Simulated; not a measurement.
## Geometry relaxation of Zr2Ni

Zr2Ni (I4/mcm, 6 atoms in the cell), computed with DFT PBEsol, scalar-relativistic, plane waves, PAW, no spin polarisation.

The structure derives from an entry of the Crystallography Open Database. It belongs to a series of runs on one base structure; here: the database's cell, atoms relaxed. Figures and captions count atoms from 1; the log counts them from 0 in places.

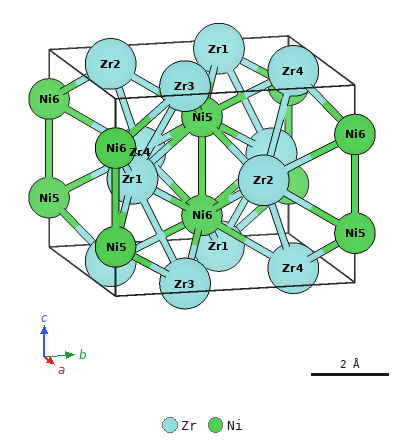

Fig. 1: The input geometry (ball-and-stick view of the cell 2 times as large as that of the calculation, set on its symmetry axes, seen slightly off an axis; atoms are numbered from 1 in the order of the input). An atom can appear more than once, as a periodic image.

**Input**
```yaml
crystal:
  lattice:
    - [-3.24375, 3.24375, 2.6328]
    - [3.24375, -3.24375, 2.6328]
    - [3.24375, 3.24375, -2.6328]
  atoms:
    - { symbol: Zr, position: [0.6641, 0.1641, 0.8282] }
    - { symbol: Zr, position: [0.1641, 0.3359, 0.5] }
    - { symbol: Zr, position: [0.3359, 0.8359, 0.1718] }
    - { symbol: Zr, position: [0.8359, 0.6641, 0.5] }
    - { symbol: Ni, position: [0.25, 0.25, 0.0] }
    - { symbol: Ni, position: [0.75, 0.75, 0.0] }
basis:
  ecutwfc: 420
kpoints:
  mp_grid: { grid: [10, 10, 10] }
hamiltonian:
  xc: pbesol
scf:
  occupations: { method: gaussian, width: 0.1 }
output:
  forces: true
  stress: true
  eigenvalues: true
relax:
  adjacent_minimum: "off"
  f_tol: 0.01
  max_steps: 40
```

Hardware: 1 thread of Arm Neoverse V1, 24 GiB of memory available, shared host.

Run as:
```bash
dft run input.yaml --threads 1 --pin off --max-ram 2560MiB --backend cpu --events-out ev --progress --plain --runs-dir out
```

**Output**
```
Warning: output.stress: scf.convergence.dr2_threshold = 1e-7 eV (the SCF's general default) is looser than the 6e-10 eV advised for a printed stress (1e-10 eV for each atom of the cell: 6). What an SCF threshold leaves in a stress goes as its square root, and in the free energy as the threshold itself, and one threshold admits the most on a small cell: of the crystals measured, under no hybrid functional and no lock of the moments, on runs that ended without the residual-converged pass, on stresses that held no estimate of that error, the worst erred by over 100 MPa in a component at 1e-7 eV an atom and by under 5 at 1e-10. Every solve of this run answers to scf.convergence.dr2_threshold, and the tensor of one is reported: a single SCF on the reported geometry and on this run's grids (its basis.xc_grid and basis.ecutrho_ratio typed), with scf.convergence.dr2_threshold at 6e-10 eV or tighter, prints it and tightens no other solve. Else set scf.convergence.dr2_threshold to 6e-10 eV or tighter. The threshold is an SCF's pass mark: one that does not reach it within its budget of iterations ends unconverged, or closes short of it on a stop that the run arms, and scf.convergence.dr2_threshold's page says what that costs each kind of run
Engine: dft, aarch64-unknown-linux-gnu
Pseudopotentials: kind: paw
Pseudopotential: Zr, paw, valence charge 12, recommended cutoff 420 eV (normal), Zr.paw
Pseudopotential: Ni, paw, valence charge 18, recommended cutoff 420 eV (normal), Ni.paw
Functional definition: PBEsol
  exchange = pbesol_x
  correlation = pbesol_c
Crystal: 6 atoms, lattice volume = 110.808 Å³
Basis set: ecut = 420 eV, 2161 PW (Γ), exchange–correlation on 72×72×72 points (8 copies of the dense FFT grid, shifted against one another)
Bands: 51, of which v1, the nominal top of the filled ones, is band 42 counted from 1 (41 counted from 0)
Symmetry: 16 space group operations
Space group: I4/mcm (ITA 140), of the structure as read, at distance tolerance 4.8e-5 Å
k-points: 102 of 1000
Non-local potential: Zr, projectors of the file, l = 0: 3, l = 1: 2, l = 2: 2, l = 3: 2
Non-local potential: Ni, projectors of the file, l = 0: 3, l = 1: 2, l = 2: 3, l = 3: 1
PAW form: soft (Blöchl's): semilocal exchange-correlation on the pseudo side does not see the compensation charge
PAW frozen core: Zr, regenerated for the run's functional, and the local potential with it (the file was generated under x = pbe(κ = 0.804, μ = 0.2195149727645171), c = pbe(β = 0.06672455060314922))
PAW frozen core: Ni, regenerated for the run's functional, and the local potential with it (the file was generated under x = pbe(κ = 0.804, μ = 0.2195149727645171), c = pbe(β = 0.06672455060314922))
PAW one-centre angular grid: Zr, 590 points (default); XC on 64 Gauss nodes
PAW one-centre angular grid: Ni, 590 points (default); XC on 64 Gauss nodes
Initial density: superposition of atomic densities (neutral atoms: chi_scale 0, normalization atom), corrected by the library's trained network
Initial wavefunctions: pseudopotential atomic-orbital guess
Functional: x = pbesol(κ = 0.804, μ = 0.12345679012345678), c = pbesol(β = 0.046)
SCF iter   1: F=—  HF=-28126.552383 eV  |F-HF|=—  |Δ(HF+E_count)|=         —  Δρ=2.04e-2  dr2=3.98e-1  ethr=1.77e-3  ⟨swp⟩=4.6  Hψ=16619  notcnv=0
preconditioner: auto → Kerker (q_TF=auto, 2.605 Å⁻¹)  [metal: Δε(μ)=0.004 eV  Ē_g=13.329 eV  σ=0.100 eV  W_gap=0.02  n_scr=34 (ndim 8)  ℏωp=27.3 eV  f_vac=0.000  D(μ)=6.21/eV (n_scr^D=70)]
SCF iter   2: F=—  HF=-28126.531098 eV  |F-HF|=—  |Δ(HF+E_count)|=   2.13e-2  Δρ=6.80e-3  dr2=5.95e-2  ethr=4.74e-4  ⟨swp⟩=2.0  Hψ=6561  notcnv=0  defer=130
SCF iter   3: F=—  HF=-28126.527591 eV  |F-HF|=—  |Δ(HF+E_count)|=   3.51e-3  Δρ=1.72e-3  dr2=6.20e-3  ethr=7.09e-5  ⟨swp⟩=1.0  Hψ=4977  notcnv=0  defer=131
SCF iter   4: F=—  HF=-28126.526959 eV  |F-HF|=—  |Δ(HF+E_count)|=   6.32e-4  Δρ=2.01e-4  dr2=7.79e-5  ethr=7.38e-6  ⟨swp⟩=2.2  Hψ=6079  notcnv=0  defer=131
SCF iter   5: F=—  HF=-28126.526928 eV  |F-HF|=—  |Δ(HF+E_count)|=   3.05e-5  Δρ=3.61e-5  dr2=2.48e-6  ethr=9.27e-8  ⟨swp⟩=2.0  Hψ=8930  notcnv=0  defer=131
SCF iter   6: F=-28126.526927 eV  HF=-28126.526928 eV  |F-HF|=7.16e-7  |Δ(HF+E_count)|=   2.51e-7  Δρ=3.39e-5  dr2=8.24e-7  ethr=2.96e-9  ⟨swp⟩=8.2  Hψ=22384  notcnv=0
SCF 1 converged in 6 iterations: F = -28126.526927 eV  dr2 = 8.24e-7
  greatest PAW one-centre occupation: 1.000 electrons in one spin orbital (limit 2), on the Ni atom at site 5 (counted from 0), in its partial waves of l = 1
relax step   1: F+E_penalty+E_count = -28126.52692721 eV  Δ(F+E_penalty+E_count) = +0.000e0 eV  max|allowed force component| = 1.092e-2 eV/Å  Δτ_max = 0.0000 Å  (6 SCF iters, dr2 threshold 2.50e-6 eV, accepted)
Initial density: handed on by an earlier stage of this run
Initial wavefunctions: those handed on with the density
iter 1 solved again at ethr=1.96e-6 eV; its pass at ethr=3.10e-3 eV (dr2=1.65e-3 eV) is discarded
SCF iter   1: F=—  HF=-28126.526802 eV  |F-HF|=—  |Δ(HF+E_count)|=         —  Δρ=7.68e-4  dr2=1.60e-3  ethr=1.96e-6  ⟨swp⟩=1.5  Hψ=13016  notcnv=0  defer=78
preconditioner: auto → Kerker (q_TF=auto, 2.605 Å⁻¹)  [metal: Δε(μ)=0.004 eV  Ē_g=13.360 eV  σ=0.100 eV  W_gap=0.02  n_scr=34 (ndim 8)  ℏωp=27.3 eV  f_vac=0.000  D(μ)=6.18/eV (n_scr^D=70)]
SCF iter   2: F=—  HF=-28126.526643 eV  |F-HF|=—  |Δ(HF+E_count)|=   1.59e-4  Δρ=4.42e-4  dr2=6.31e-4  ethr=1.90e-6  ⟨swp⟩=1.0  Hψ=4966  notcnv=0  defer=78
SCF iter   3: F=—  HF=-28126.526527 eV  |F-HF|=—  |Δ(HF+E_count)|=   1.16e-4  Δρ=9.34e-5  dr2=1.09e-5  ethr=7.51e-7  ⟨swp⟩=2.0  Hψ=6445  notcnv=0  defer=78
SCF iter   4: F=—  HF=-28126.526513 eV  |F-HF|=—  |Δ(HF+E_count)|=   1.39e-5  Δρ=2.54e-5  dr2=4.56e-7  ethr=1.30e-8  ⟨swp⟩=1.9  Hψ=5700  notcnv=0  defer=78
iter 5 did not close the SCF: its close was put off for the readings that it lacked (scf_convergence_deferred on its scf_iter line)
SCF iter   5: F=-28126.526513 eV  HF=-28126.526513 eV  |F-HF|=1.36e-8  |Δ(HF+E_count)|=   9.02e-8  Δρ=3.87e-6  dr2=2.27e-8  ethr=5.42e-10  ⟨swp⟩=2.0  Hψ=6767  notcnv=0  defer=78
SCF iter   6: F=-28126.526513 eV  HF=-28126.526513 eV  |F-HF|=1.61e-9  |Δ(HF+E_count)|=   5.32e-9  Δρ=1.40e-6  dr2=2.49e-9  ethr=2.70e-11  ⟨swp⟩=6.5  Hψ=17439  notcnv=0
SCF 2 converged in 6 iterations: F = -28126.526513 eV  dr2 = 2.49e-9
relax step   2: F+E_penalty+E_count = -28126.52651272 eV  Δ(F+E_penalty+E_count) = +4.145e-4 eV  max|allowed force component| = 3.275e-2 eV/Å  Δτ_max = 0.0067 Å  (6 SCF iters, rejected (line search))
SCF iter   1: F=—  HF=-28126.527146 eV  |F-HF|=—  |Δ(HF+E_count)|=         —  Δρ=5.93e-4  dr2=9.29e-4  ethr=1.08e-5  ⟨swp⟩=2.0  Hψ=9092  notcnv=0  defer=19
preconditioner: auto → Kerker (q_TF=auto, 2.605 Å⁻¹)  [metal: Δε(μ)=0.002 eV  Ē_g=13.356 eV  σ=0.100 eV  W_gap=0.01  n_scr=34 (ndim 8)  ℏωp=27.3 eV  f_vac=0.000  D(μ)=6.22/eV (n_scr^D=70)]
SCF iter   2: F=—  HF=-28126.527056 eV  |F-HF|=—  |Δ(HF+E_count)|=   9.01e-5  Δρ=3.40e-4  dr2=3.65e-4  ethr=1.11e-6  ⟨swp⟩=1.0  Hψ=6018  notcnv=0  defer=18
SCF iter   3: F=—  HF=-28126.526991 eV  |F-HF|=—  |Δ(HF+E_count)|=   6.52e-5  Δρ=6.22e-5  dr2=5.46e-6  ethr=4.34e-7  ⟨swp⟩=2.0  Hψ=6276  notcnv=0  defer=18
SCF iter   4: F=—  HF=-28126.526979 eV  |F-HF|=—  |Δ(HF+E_count)|=   1.18e-5  Δρ=2.00e-5  dr2=2.79e-7  ethr=6.49e-9  ⟨swp⟩=2.1  Hψ=6134  notcnv=0  defer=18
iter 5 did not close the SCF: its close was put off for the readings that it lacked (scf_convergence_deferred on its scf_iter line)
SCF iter   5: F=-28126.526979 eV  HF=-28126.526979 eV  |F-HF|=8.63e-9  |Δ(HF+E_count)|=   5.28e-8  Δρ=3.03e-6  dr2=1.39e-8  ethr=3.32e-10  ⟨swp⟩=2.0  Hψ=6623  notcnv=0  defer=18
SCF iter   6: F=-28126.526979 eV  HF=-28126.526979 eV  |F-HF|=1.48e-9  |Δ(HF+E_count)|=   2.07e-9  Δρ=1.30e-6  dr2=2.16e-9  ethr=1.65e-11  ⟨swp⟩=5.9  Hψ=17400  notcnv=0
SCF 3 converged in 6 iterations: F = -28126.526979 eV  dr2 = 2.16e-9
relax step   3: F+E_penalty+E_count = -28126.52697873 eV  Δ(F+E_penalty+E_count) = -5.152e-5 eV  max|allowed force component| = 9.452e-5 eV/Å  Δτ_max = 0.0016 Å  (6 SCF iters, accepted)
```

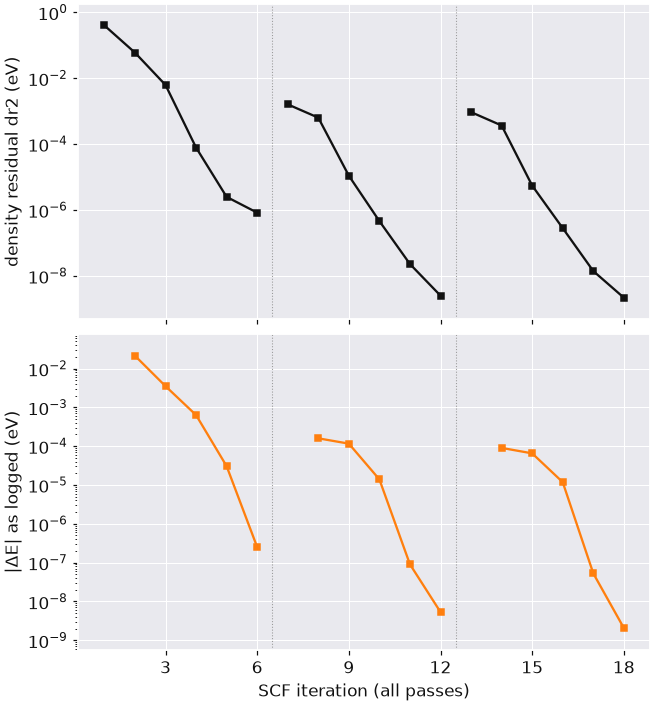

Fig. 2: Convergence of the self-consistent field: density residual dr2 and size of the energy change against the SCF iteration. The dotted lines part the SCF passes of the relaxation: geometry steps, rejected trials and re-solves on a re-selected basis. The passes take 6, 6 and 6 iterations.

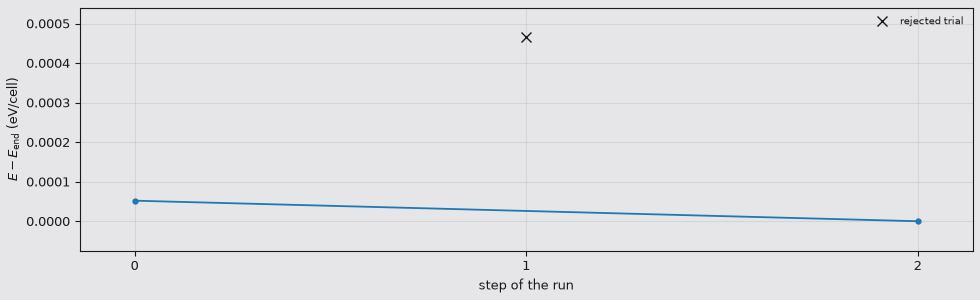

Fig. 3: Progress of the relaxation, step by step (the first geometry is step 0 here and step 1 in the log). Over 2 geometry steps the energy falls by 0.1 meV per cell of the calculation. The largest force component goes from 0.011 to under 0.0001 eV/Å. The line search rejected the trial step at point 1 (counted from 0) and went back. No atom moves by more than 0.005 Å. The cell doesn't change. The space group stays I4/mcm (No. 140). (Atoms are counted from 1 in the order of the input.)

```
SCF converged after 6 iterations
Free energy (F): -28126.526979 eV
Harris-Foulkes:  -28126.526979 eV  (|F-HF|=1.48e-9)
Internal energy: -28126.495791 eV  (E = F + TS)
E sigma→0 (E₀):  -28126.511385 eV
Entropy (-TS):   -0.031188 eV (-5.198 meV/atom)
Fermi energy:    15.071061 eV
--- Per-component energies (eV) ---
  E_band       = -1005.083270
  E_kinetic    = 1900.029522
  E_local      = -11663.792678  (includes V_loc(G=0)·N_el)
  E_nonlocal   = 1596.051575
  E_hartree    = 4757.430568
  E_xc         = -811.697452
  E_vxc        = -981.224857  (∫ρ·V_xc dr)
  E_paw        = -14788.603690  (= ΣΔE_a)
  E_vpaw       = -1371.013655  (= ΣTr[D̂ρ^β])
  E_aug_tail   = 0.001004  (compensation charges beyond the density's cutoff)
  E_ewald      = -9116.972099
  E_core_change = 1.057459  (= ΣΔE_core)
  E_smearing   = -0.031188  (= −TS)
  E_closure    = 0.000000  (closes the sum)
  Σ components = -28126.526979   (vs F -28126.526979, Δ=0.00e0)
--- Forces (eV/Å), atoms counted from 1 ---
  atom   1  Zr     0.00009452     0.00009452     0.00000000
  atom   2  Zr    -0.00009452     0.00009452    -0.00000000
  atom   3  Zr    -0.00009452    -0.00009452     0.00000000
  atom   4  Zr     0.00009452    -0.00009452    -0.00000000
  atom   5  Ni    -0.00000000    -0.00000000     0.00000000
  atom   6  Ni     0.00000000     0.00000000     0.00000000
  max |Σ_I F_I| component: 4.34e-18 eV/Å
--- Stress (GPa, compression-positive) ---
       -4.904919       0.000000       0.000000
        0.000000      -4.904919      -0.000000
        0.000000      -0.000000      -5.426978
  P = ⅓ Tr σ = -5.0789 GPa (-50.789 kbar)
--- Band table (eV; the first three rows and the last of 102) ---
  k-point 0: bands = ["-87.9773", "-87.9720", "-48.5701", "-48.5076", "-48.4993", "-48.4993", "-48.4935", "-48.4935", "-33.3268", "-33.2360", "-33.1542", "-33.1542", "-11.6589", "-11.5587", "-11.5587", "-11.5552", "-11.4528", "-11.4528", "-11.3013", "-11.2239", "-11.1921", "-10.9704", "-10.9704", "-10.9188", "8.5177", "11.3775", "11.6319", "11.9432", "11.9432", "12.5742", "12.8585", "12.8769", "12.9389", "13.5440", "13.5440", "13.7032", "14.2353", "14.2353", "14.2683", "14.9210", "14.9210", "15.0926", "15.1484", "15.4015", "15.4015", "15.6289", "16.7715", "16.8372", "16.9163", "17.4032", "17.4032"]
  k-point 1: bands = ["-87.9773", "-87.9720", "-48.5701", "-48.5076", "-48.4993", "-48.4993", "-48.4935", "-48.4935", "-33.3238", "-33.2362", "-33.1571", "-33.1542", "-11.6505", "-11.5746", "-11.5712", "-11.5593", "-11.4510", "-11.4245", "-11.2944", "-11.2071", "-11.2008", "-10.9898", "-10.9705", "-10.9225", "8.6124", "11.4284", "11.5738", "11.9795", "11.9825", "12.5265", "12.8510", "12.8524", "12.8669", "13.5479", "13.5725", "13.6509", "14.1919", "14.2605", "14.2936", "14.8188", "14.8943", "15.0464", "15.1452", "15.3923", "15.4132", "15.6678", "16.7980", "16.9212", "16.9992", "17.3401", "17.3560"]
  k-point 2: bands = ["-87.9773", "-87.9720", "-48.5701", "-48.5076", "-48.4993", "-48.4993", "-48.4935", "-48.4935", "-33.3152", "-33.2365", "-33.1653", "-33.1541", "-11.6247", "-11.6020", "-11.5999", "-11.5608", "-11.4437", "-11.3764", "-11.2801", "-11.2217", "-11.1656", "-11.0421", "-10.9717", "-10.9337", "8.8852", "11.4744", "11.5702", "12.0206", "12.0865", "12.4006", "12.6598", "12.8402", "12.8553", "13.4630", "13.5577", "13.6215", "13.9969", "14.2453", "14.3778", "14.6512", "14.9017", "14.9125", "15.1810", "15.3670", "15.4526", "15.6867", "16.8640", "17.1760", "17.2103", "17.2341", "17.2400"]
  k-point 101: bands = ["-87.9773", "-87.9720", "-48.5701", "-48.5076", "-48.4994", "-48.4994", "-48.4934", "-48.4934", "-33.2333", "-33.2333", "-33.2057", "-33.1984", "-11.8126", "-11.6570", "-11.5558", "-11.4109", "-11.3496", "-11.3496", "-11.2838", "-11.1453", "-11.1236", "-11.1236", "-11.0179", "-11.0179", "10.9433", "11.8801", "11.8801", "11.9546", "12.0649", "12.6083", "12.6607", "12.6607", "12.7341", "12.7815", "12.8651", "12.9174", "13.5240", "13.5240", "14.4174", "14.4174", "14.5009", "14.7568", "14.9832", "16.0054", "16.3187", "16.3504", "16.3929", "16.3929", "17.4011", "17.9373", "17.9561"]
--- Relaxed structure (3 steps of the walk, 2 accepted, 0 SCFs on fresh bases) ---
  F+E_penalty+E_count = -28126.52697873 eV   max|allowed force component| = 9.452e-5 eV/Å
  atoms:
    - { symbol: Zr, position: [0.664278489310435, 0.16427848931043498, 0.82855697862087] }
    - { symbol: Zr, position: [0.16427848931043493, 0.33572151068956496, 0.5] }
    - { symbol: Zr, position: [0.33572151068956496, 0.835721510689565, 0.17144302137913003] }
    - { symbol: Zr, position: [0.8357215106895649, 0.664278489310435, 0.5] }
    - { symbol: Ni, position: [0.25, 0.25, -7.52316384526264e-36] }
    - { symbol: Ni, position: [0.7500000000000001, 0.7500000000000001, -6.018531076210112e-36] }
```

**Trajectory as extended XYZ (Å, eV, eV/Å), 3 frames, from step=1 to step=3**
```
6
Lattice="-3.2437 3.2437 2.6328 3.2437 -3.2437 2.6328 3.2437 3.2437 -2.6328" Properties=species:S:1:pos:R:3:forces:R:3 step=1 energy=-28126.52693
Zr    1.0646    4.3083    0.0000    0.0109   0.0109   0.0000
Zr    2.1792    1.0646    0.0000   -0.0109   0.0109   0.0000
Zr    2.1792   -1.0646    2.6328   -0.0109  -0.0109   0.0000
Zr    1.0646    2.1792    2.6328    0.0109  -0.0109   0.0000
Ni    0.0000    0.0000    1.3164    0.0000   0.0000   0.0000
Ni    0.0000    0.0000    3.9492    0.0000   0.0000   0.0000
6
Lattice="-3.2437 3.2437 2.6328 3.2437 -3.2437 2.6328 3.2437 3.2437 -2.6328" Properties=species:S:1:pos:R:3:forces:R:3 step=2 energy=-28126.52651 accepted=F
Zr    1.0693    4.3131    0.0000   -0.0328  -0.0328   0.0000
Zr    2.1744    1.0693    0.0000    0.0328  -0.0328   0.0000
Zr    2.1744   -1.0693    2.6328    0.0328   0.0328   0.0000
Zr    1.0693    2.1744    2.6328   -0.0328   0.0328   0.0000
Ni    0.0000    0.0000    1.3164    0.0000   0.0000   0.0000
Ni    0.0000    0.0000    3.9492    0.0000   0.0000   0.0000
6
Lattice="-3.2437 3.2437 2.6328 3.2437 -3.2437 2.6328 3.2437 3.2437 -2.6328" Properties=species:S:1:pos:R:3:forces:R:3 step=3 energy=-28126.52698
Zr    1.0658    4.3095    0.0000    0.0001   0.0001   0.0000
Zr    2.1780    1.0658    0.0000   -0.0001   0.0001   0.0000
Zr    2.1780   -1.0658    2.6328   -0.0001  -0.0001   0.0000
Zr    1.0658    2.1780    2.6328    0.0001  -0.0001   0.0000
Ni    0.0000    0.0000    1.3164    0.0000   0.0000   0.0000
Ni    0.0000    0.0000    3.9492    0.0000   0.0000   0.0000
```

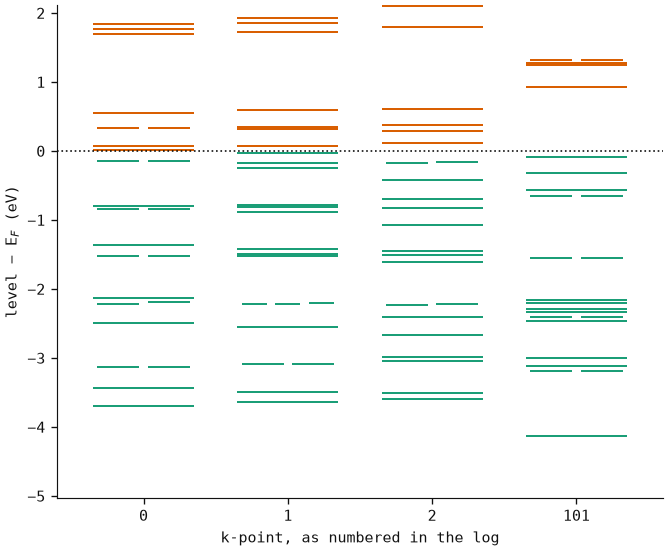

Fig. 4: Kohn–Sham levels near the Fermi level (dotted) at the few k-points that the log prints; levels within 0.02 eV of each other stand side by side. The system is metallic on the full mesh.

**Summary**

```csv
quantity,value
outcome,converged
space group (tolerance 0.01 Å),I4/mcm (140)
electrons treated,84
free energy,−28126.5270 eV
Fermi energy,15.071 eV
gap on the k-point mesh,none (metallic)
pressure,−5.08 GPa
final volume,110.81 Å³
largest force (length of the vector) at the end,under 0.001 eV/Å
final cell,"a = 5.289 Å, b = 5.289 Å, c = 5.289 Å, α = 104.35°, β = 104.35°, γ = 120.29°"
wall time,98 s
peak memory,0.63 GiB
```

**Notes**

Warnings of the run: the SCF threshold is looser than advised for the printed stress. The run has no spin polarisation, so a magnetic state may lie lower. The cell is under a tension of 5.1 GPa at this level, so it is not at its equilibrium volume.
